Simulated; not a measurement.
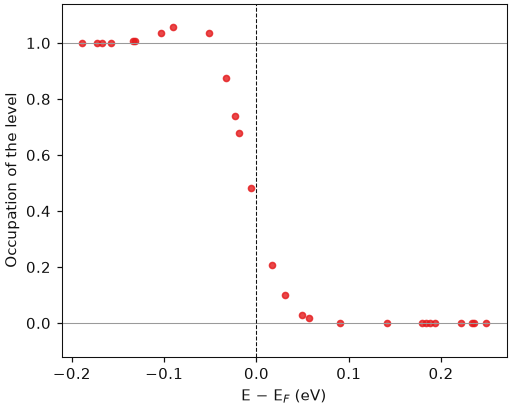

Occupations of the one-electron levels of the k mesh against their energy, from a run on Ba, space group Fm-3m (No. 225), 1 atom in the cell, with the program.

### Name the smearing function and its width.

cold (Marzari-Vanderbilt) smearing with a width of 0.05 eV. The occupations overshoot 1 below the Fermi level (up to 1.06) but never turn negative, and they are not symmetric about it.

Cost: the run behind this needed 2.8 s (wall time) on one thread of Arm Neoverse V2. The host was shared, so the time is rough. The program was a development build.
